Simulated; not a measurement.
Field-gradient calculation of TiIn$_{26}$P$_{27}$ (charge +1) (part 1 of 3)

The run: field-gradient calculation of TiIn$_{26}$P$_{27}$ (defect cell, 54 atoms in the cell, total charge +1). Method and program: DFT, PBE, plane waves, PAW, no spin polarisation.

The structure derives from an entry of the Crystallography Open Database.

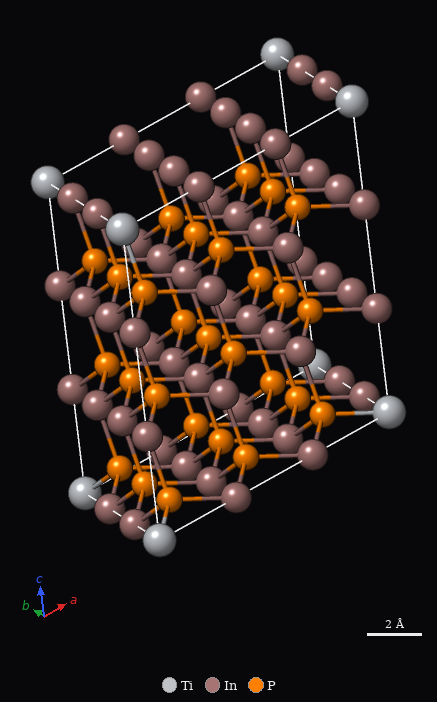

*The input geometry (ball-and-stick view of the cell of the calculation, seen slightly off an axis). An atom can appear more than once, as a periodic image.*

Near neighbours in the periodic cell (some may lie outside the picture): Ti has 4 P at 2.54 Å; In has 4 P at 2.54 Å; P has 3 In at 2.54 Å and 1 Ti at 2.54 Å; P has 4 In at 2.54 Å.

**Input**
```yaml
crystal:
  lattice:
    - [0.0, 8.7915, 8.7915]
    - [8.7915, 0.0, 8.7915]
    - [8.7915, 8.7915, 0.0]
  atoms:
    - { symbol: Ti, position: [0.0, 0.0, 0.0] }
    - { symbol: In, position: [0.0, 0.0, 0.3333333333] }
    - { symbol: In, position: [0.0, 0.0, 0.6666666667] }
    - { symbol: In, position: [0.0, 0.3333333333, 0.0] }
    - { symbol: In, position: [0.0, 0.3333333333, 0.3333333333] }
    - { symbol: In, position: [0.0, 0.3333333333, 0.6666666667] }
    - { symbol: In, position: [0.0, 0.6666666667, 0.0] }
    - { symbol: In, position: [0.0, 0.6666666667, 0.3333333333] }
    - { symbol: In, position: [0.0, 0.6666666667, 0.6666666667] }
    - { symbol: In, position: [0.3333333333, 0.0, 0.0] }
    - { symbol: In, position: [0.3333333333, 0.0, 0.3333333333] }
    - { symbol: In, position: [0.3333333333, 0.0, 0.6666666667] }
    - { symbol: In, position: [0.3333333333, 0.3333333333, 0.0] }
    - { symbol: In, position: [0.3333333333, 0.3333333333, 0.3333333333] }
    - { symbol: In, position: [0.3333333333, 0.3333333333, 0.6666666667] }
    - { symbol: In, position: [0.3333333333, 0.6666666667, 0.0] }
    - { symbol: In, position: [0.3333333333, 0.6666666667, 0.3333333333] }
    - { symbol: In, position: [0.3333333333, 0.6666666667, 0.6666666667] }
    - { symbol: In, position: [0.6666666667, 0.0, 0.0] }
    - { symbol: In, position: [0.6666666667, 0.0, 0.3333333333] }
    - { symbol: In, position: [0.6666666667, 0.0, 0.6666666667] }
    - { symbol: In, position: [0.6666666667, 0.3333333333, 0.0] }
    - { symbol: In, position: [0.6666666667, 0.3333333333, 0.3333333333] }
    - { symbol: In, position: [0.6666666667, 0.3333333333, 0.6666666667] }
    - { symbol: In, position: [0.6666666667, 0.6666666667, 0.0] }
    - { symbol: In, position: [0.6666666667, 0.6666666667, 0.3333333333] }
    - { symbol: In, position: [0.6666666667, 0.6666666667, 0.6666666667] }
    - { symbol: P, position: [0.0833333333, 0.0833333333, 0.0833333333] }
    - { symbol: P, position: [0.0833333333, 0.0833333333, 0.4166666667] }
    - { symbol: P, position: [0.0833333333, 0.0833333333, 0.75] }
    - { symbol: P, position: [0.0833333333, 0.4166666667, 0.0833333333] }
    - { symbol: P, position: [0.0833333333, 0.4166666667, 0.4166666667] }
    - { symbol: P, position: [0.0833333333, 0.4166666667, 0.75] }
    - { symbol: P, position: [0.0833333333, 0.75, 0.0833333333] }
    - { symbol: P, position: [0.0833333333, 0.75, 0.4166666667] }
    - { symbol: P, position: [0.0833333333, 0.75, 0.75] }
    - { symbol: P, position: [0.4166666667, 0.0833333333, 0.0833333333] }
    - { symbol: P, position: [0.4166666667, 0.0833333333, 0.4166666667] }
    - { symbol: P, position: [0.4166666667, 0.0833333333, 0.75] }
    - { symbol: P, position: [0.4166666667, 0.4166666667, 0.0833333333] }
    - { symbol: P, position: [0.4166666667, 0.4166666667, 0.4166666667] }
    - { symbol: P, position: [0.4166666667, 0.4166666667, 0.75] }
    - { symbol: P, position: [0.4166666667, 0.75, 0.0833333333] }
    - { symbol: P, position: [0.4166666667, 0.75, 0.4166666667] }
    - { symbol: P, position: [0.4166666667, 0.75, 0.75] }
    - { symbol: P, position: [0.75, 0.0833333333, 0.0833333333] }
    - { symbol: P, position: [0.75, 0.0833333333, 0.4166666667] }
    - { symbol: P, position: [0.75, 0.0833333333, 0.75] }
    - { symbol: P, position: [0.75, 0.4166666667, 0.0833333333] }
    - { symbol: P, position: [0.75, 0.4166666667, 0.4166666667] }
    - { symbol: P, position: [0.75, 0.4166666667, 0.75] }
    - { symbol: P, position: [0.75, 0.75, 0.0833333333] }
    - { symbol: P, position: [0.75, 0.75, 0.4166666667] }
    - { symbol: P, position: [0.75, 0.75, 0.75] }
total_charge: 1
kpoints:
  mp_grid: { grid: [2, 2, 2] }
scf:
  occupations: { method: fermi_dirac, width: 0.01 }
  algorithm: direct_min
  convergence: { dr2_threshold: 1.0e-08 }
hamiltonian:
  xc: pbe
  pseudopotentials: { kind: paw }
output:
  forces: true
  stress: true
  populations: true
  efg:
    quadrupole_moments_barn: { Ti: 0.247, In: 0.772 }
    contact_densities: true
  write_density: true
  write_potential: true
  elf: true
  volumetric_format: npy
accuracy: medium
```

Run as:
```bash
dft run input.yaml --threads 4 --pin off --max-ram 8192MiB --backend cpu --events-out ev --progress --plain --runs-dir out
```

**What the program printed**
```
Warning: output.stress: scf.convergence.dr2_threshold = 1e-8 eV is looser than the 5.4e-9 eV advised for a printed stress (1e-10 eV for each atom of the cell: 54). What an SCF threshold leaves in a stress goes as its square root, and in the free energy as the threshold itself, and one threshold admits the most on a small cell: of the crystals measured, under no hybrid functional and no lock of the moments, on runs that ended without the residual-converged pass, on stresses that held no estimate of that error, the worst erred by over 100 MPa in a component at 1e-7 eV an atom and by under 5 at 1e-10. Set scf.convergence.dr2_threshold to 5.4e-9 eV or tighter. The threshold is an SCF's pass mark: one that does not reach it within its budget of iterations ends unconverged, or closes short of it on a stop that the run arms, and scf.convergence.dr2_threshold's page says what that costs each kind of run
In: output.efg is read without spin–orbit coupling, which moves field gradients at and beside such atoms by some per cent and up to a factor of two; PAW files take it under magnetization.noncollinear and magnetization.spin_orbit
Engine: dft, aarch64-unknown-linux-gnu
Pseudopotentials: kind: paw
Pseudopotential: Ti, paw, valence charge 12, recommended cutoff 420 eV (normal), Ti.paw
Pseudopotential: In, paw, valence charge 13, recommended cutoff 420 eV (normal), In.paw
Pseudopotential: P, paw, valence charge 5, recommended cutoff 420 eV (normal), P.paw
Functional definition: PBE
  parameter kappa = 0.804
  parameter beta = 0.06672455060314922
  exchange = pbe_x(kappa = kappa, mu = beta*pi^2/3)
  correlation = pbe_c(beta = beta)
Crystal: 54 atoms, lattice volume = 1358.998 Å³
Basis set: ecut = 420 eV, 26469 PW (Γ), exchange–correlation on 180×180×180 points (8 copies of the dense FFT grid, shifted against one another)
Bands: 296, of which v1, the nominal top of the filled ones, is band 242 counted from 1 (241 counted from 0)
Symmetry: 24 space group operations
Space group: F-43m (ITA 216), of the structure as read, at distance tolerance 1.1e-4 Å
k-points: 3 of 8
Non-local potential: Ti, projectors of the file, l = 0: 3, l = 1: 2, l = 2: 3, l = 3: 1
Non-local potential: In, projectors of the file, l = 0: 2, l = 1: 2, l = 2: 2, l = 3: 2
Non-local potential: P, projectors of the file, l = 0: 2, l = 1: 2, l = 2: 2
PAW form: soft (Blöchl's): semilocal exchange-correlation on the pseudo side does not see the compensation charge
PAW one-centre angular grid: Ti, 590 points (default); XC on 64 Gauss nodes
PAW one-centre angular grid: In, 590 points (default); XC on 64 Gauss nodes
PAW one-centre angular grid: P, 110 points (default); XC on 64 Gauss nodes
Initial density: superposition of atomic densities (neutral atoms scaled as one to the charged cell's electrons: chi_scale 0, normalization atom), corrected by the library's trained network
Initial wavefunctions: pseudopotential atomic-orbital guess
Functional: x = pbe(κ = 0.804, μ = 0.2195149727645171), c = pbe(β = 0.06672455060314922)
SCF iter   1: F=—  HF=-168466.736854 eV  |F-HF|=—  |Δ(HF+E_count)|=         —  Δρ=7.40e-3  dr2=2.06e0  ethr=1.77e-3  ⟨swp⟩=19.0  Hψ=4662  notcnv=5
preconditioner: auto → Resta (q_TF=auto, 2.297 Å⁻¹)  ε∞=3.8  [insulator: Δε(μ)=0.859 eV  Ē_g=13.099 eV  σ=0.010 eV  W_gap=1.00  n_scr=282 (ndim 8)  ℏωp=22.0 eV  f_vac=0.019  D(μ)=0.00/eV (n_scr^D=0)  ε∞_Penn≈3.8]
SCF iter   2: F=—  HF=-168466.610187 eV  |F-HF|=—  |Δ(HF+E_count)|=   1.27e-1  Δρ=5.29e-3  dr2=5.26e-1  ethr=4.25e-4  ⟨swp⟩=19.3  Hψ=2808  notcnv=1
iter 3 solved again at ethr=5.60e-6 eV; its pass at ethr=1.09e-4 eV (dr2=2.71e-2 eV) is discarded
SCF iter   3: F=—  HF=-168466.456355 eV  |F-HF|=—  |Δ(HF+E_count)|=   1.54e-1  Δρ=7.68e-4  dr2=3.15e-2  ethr=5.60e-6  ⟨swp⟩=13.0  Hψ=4892  notcnv=1  defer=30
eigensolver tolerance schedule calibrated: the retry pair's looser diagonalisation under-reported the residual by θ = 0.14 (0.11/decade); ethr = c·dr2/N_el runs at the constant in force after the calibration composes with the one it found (an armed cap, an earlier calibration), c = 8.4e-2
SCF iter   4: F=—  HF=-168466.449240 eV  |F-HF|=—  |Δ(HF+E_count)|=   7.12e-3  Δρ=2.76e-4  dr2=3.07e-3  ethr=5.48e-6  ⟨swp⟩=6.0  Hψ=2185  notcnv=0  defer=23
SCF iter   5: F=—  HF=-168466.448448 eV  |F-HF|=—  |Δ(HF+E_count)|=   7.92e-4  Δρ=8.76e-5  dr2=1.06e-4  ethr=5.34e-7  ⟨swp⟩=11.0  Hψ=2289  notcnv=0  defer=26
SCF iter   6: F=—  HF=-168466.448461 eV  |F-HF|=—  |Δ(HF+E_count)|=   1.32e-5  Δρ=1.85e-5  dr2=1.63e-5  ethr=1.84e-8  ⟨swp⟩=6.0  Hψ=2611  notcnv=0  defer=25
SCF iter   7: F=—  HF=-168466.448458 eV  |F-HF|=—  |Δ(HF+E_count)|=   2.83e-6  Δρ=8.95e-6  dr2=2.00e-6  ethr=2.83e-9  ⟨swp⟩=4.0  Hψ=2229  notcnv=0  defer=24
SCF iter   8: F=—  HF=-168466.448458 eV  |F-HF|=—  |Δ(HF+E_count)|=   5.73e-7  Δρ=2.97e-6  dr2=3.48e-7  ethr=3.47e-10  ⟨swp⟩=5.0  Hψ=1942  notcnv=0  defer=23
SCF iter   9: F=—  HF=-168466.448457 eV  |F-HF|=—  |Δ(HF+E_count)|=   5.95e-8  Δρ=1.04e-6  dr2=1.56e-8  ethr=6.04e-11  ⟨swp⟩=4.3  Hψ=1934  notcnv=0  defer=23
SCF iter  10: F=-168466.448457 eV  HF=-168466.448457 eV  |F-HF|=3.78e-10  |Δ(HF+E_count)|=  2.62e-10  Δρ=1.69e-7  dr2=4.35e-10  ethr=3.50e-12 (applied; sched 2.71e-12)  ⟨swp⟩=5.3  Hψ=2117  notcnv=0  defer=22
the search or the solves at the SCF's close seem to have found levels that the self-consistency loop had missed (the run counts 2). By its estimate they hold under 1e-12 electrons; where the run keeps them, the occupations were computed again with them
SCF 1 converged in 10 iterations: F = -168466.448457 eV  dr2 = 4.35e-10
  Residual-converged pass: ⟨swp⟩=8.0  Hψ=4237  notcnv=0  max |occ|·‖R‖ = 8.6e-9 eV (tolerance 1.0e-8 eV)  dr2=4.62e-10  dr2_onsite=4.79e-11  max |Δocc| = 8.5e-17
  greatest PAW one-centre occupation: 0.999 electrons in one spin orbital (limit 2), on the Ti atom at site 0 (counted from 0), in its partial waves of l = 0
```

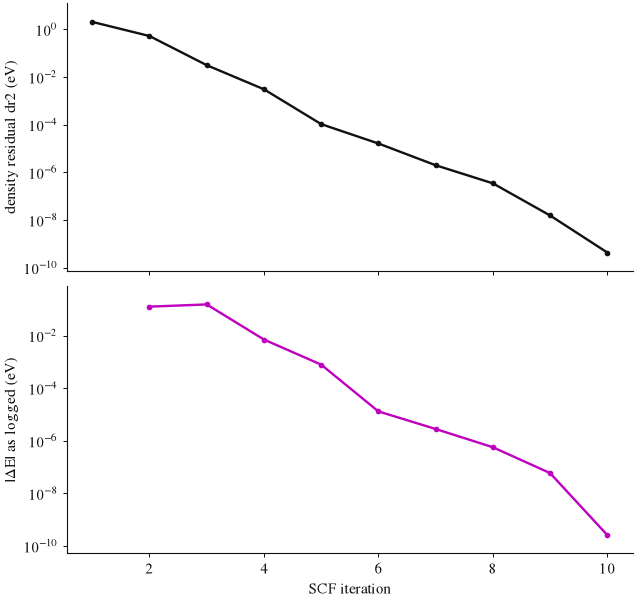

*Convergence of the self-consistent field: density residual dr2 and size of the energy change against the SCF iteration.*

The residual falls at every step.

```
SCF converged after 10 iterations
Stability not checked: this state was not tested for a lower state beside it, because a direct minimisation reached the state, and no test of it is asked (direct_minimisation; see scf.lower_state_search)
Free energy (F): -168466.448457 eV
Harris-Foulkes:  -168466.448457 eV  (|F-HF|=3.78e-10)
Internal energy: -168466.448457 eV  (E = F + TS)
E sigma→0 (E₀):  -168466.448457 eV
Fermi energy:    7.111009 eV
--- Per-component energies (eV) ---
  E_band       = -1610.111934
  E_kinetic    = 8482.684833
  E_local      = -37673.825591  (includes V_loc(G=0)·N_el)
  E_nonlocal   = 10477.847741
  E_hartree    = 14864.428066
  E_xc         = -7341.089265
  E_vxc        = -4326.960603  (∫ρ·V_xc dr)
  E_paw        = -124471.781844  (= ΣΔE_a)
  E_vpaw       = -8298.718916  (= ΣTr[D̂ρ^β])
  E_aug_tail   = 0.000890  (compensation charges beyond the density's cutoff)
  E_ewald      = -32804.713287
  E_smearing   = -0.000000  (= −TS)
  E_closure    = 0.000000  (closes the sum)
  E_deformation_potential = 13.046636  (in the stress; not in F)
  Σ components = -168466.448457   (vs F -168466.448457, Δ=0.00e0)
--- Forces (eV/Å), atoms counted from 1 ---
  atom   1  Ti     0.00000000    -0.00000000    -0.00000000
  atom   2  In     0.13655777     0.13655777    -0.25147551
  atom   3  In    -0.13655777    -0.13655777    -0.25147551
  atom   4  In     0.13655777    -0.25147551     0.13655777
  atom   5  In     0.05410808    -0.05410808    -0.05410808
  atom   6  In     0.25147551    -0.13655777     0.13655777
  atom   7  In    -0.13655777    -0.25147551    -0.13655777
  atom   8  In     0.25147551     0.13655777    -0.13655777
  atom   9  In     0.04471602    -0.04471602    -0.04471602
  atom  10  In    -0.25147551     0.13655777     0.13655777
  atom  11  In    -0.05410808     0.05410808    -0.05410808
  atom  12  In    -0.13655777     0.25147551     0.13655777
  atom  13  In    -0.05410808    -0.05410808     0.05410808
  atom  14  In     0.05410808     0.05410808     0.05410808
  atom  15  In     0.00000000    -0.00000000     0.05068861
  atom  16  In    -0.13655777     0.13655777     0.25147551
  atom  17  In     0.00000000     0.05068861    -0.00000000
  atom  18  In    -0.05068861    -0.00000000    -0.00000000
  atom  19  In    -0.25147551    -0.13655777    -0.13655777
  atom  20  In     0.13655777     0.25147551    -0.13655777
  atom  21  In    -0.04471602     0.04471602    -0.04471602
  atom  22  In     0.13655777    -0.13655777     0.25147551
  atom  23  In     0.05068861    -0.00000000     0.00000000
  atom  24  In     0.00000000    -0.05068861     0.00000000
  atom  25  In    -0.04471602    -0.04471602     0.04471602
  atom  26  In     0.00000000    -0.00000000    -0.05068861
  atom  27  In     0.04471602     0.04471602     0.04471602
  atom  28  P     -0.80836217    -0.80836217    -0.80836217
  atom  29  P     -0.00000000     0.00000000     0.07708083
  atom  30  P      0.80836217     0.80836217    -0.80836217
  atom  31  P     -0.00000000     0.07708083     0.00000000
  atom  32  P     -0.07708083     0.00000000    -0.00000000
  atom  33  P     -0.04154170     0.04154170    -0.03647229
  atom  34  P      0.80836217    -0.80836217     0.80836217
  atom  35  P     -0.04154170    -0.03647229     0.04154170
  atom  36  P      0.03647229     0.04154170     0.04154170
  atom  37  P      0.07708083     0.00000000    -0.00000000
  atom  38  P     -0.00000000    -0.07708083     0.00000000
  atom  39  P      0.04154170    -0.04154170    -0.03647229
  atom  40  P     -0.00000000     0.00000000    -0.07708083
  atom  41  P     -0.01314149    -0.01314149    -0.01314149
  atom  42  P      0.01314149     0.01314149    -0.01314149
  atom  43  P      0.04154170    -0.03647229    -0.04154170
  atom  44  P      0.01314149    -0.01314149     0.01314149
  atom  45  P      0.03647229    -0.04154170    -0.04154170
  atom  46  P     -0.80836217     0.80836217     0.80836217
  atom  47  P     -0.03647229    -0.04154170     0.04154170
  atom  48  P      0.04154170     0.03647229     0.04154170
  atom  49  P     -0.03647229     0.04154170    -0.04154170
  atom  50  P     -0.01314149     0.01314149     0.01314149
  atom  51  P     -0.04154170     0.03647229    -0.04154170
  atom  52  P      0.04154170     0.04154170     0.03647229
  atom  53  P     -0.04154170    -0.04154170     0.03647229
```

Timing: the run behind this (54 atoms in its input) needed 8.1 min (wall time) on 4 threads of Arm Neoverse V1, with a peak memory of 5.8 GiB. The host was shared, and the program was a development build.
